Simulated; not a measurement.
# The crystal structure of HfO₂

HfO₂ (space group Fm3̄m, No. 225); a = 5.045 Å. Cell and atoms were relaxed with PBEsol.

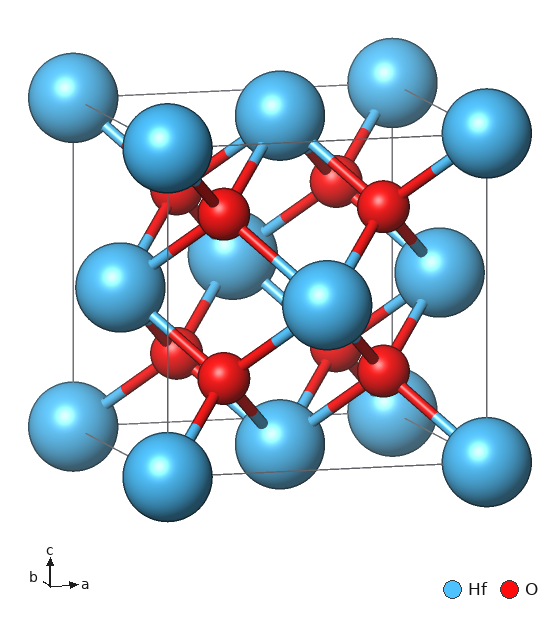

The picture shows more atoms than one cell owns: a corner is shared by eight cells, an edge by four and a face by two. That gives:

| element | place | drawn | share of each | atoms |
| --- | --- | --- | --- | --- |
| Hf | at a corner | 8 | 1/8 | 1 |
| Hf | on a face | 6 | 1/2 | 3 |
| O | inside | 8 | 1 | 8 |

So the cell holds 4 Hf and 8 O, which is four formula units of HfO₂.

Its volume is 128.37 Å³ and the atoms in it weigh 841.95 u, so the density is 841.95 × 1.6605 / 128.37 = 10.89 g/cm³.

Pure HfO₂ takes this form only at high temperature.

The run (cell relaxation, PBEsol, HfO2, 3 atoms, k-mesh 8×8×8, cutoff 420 eV) took 1.2 s on 4 threads of Arm Neoverse V2, shared host.
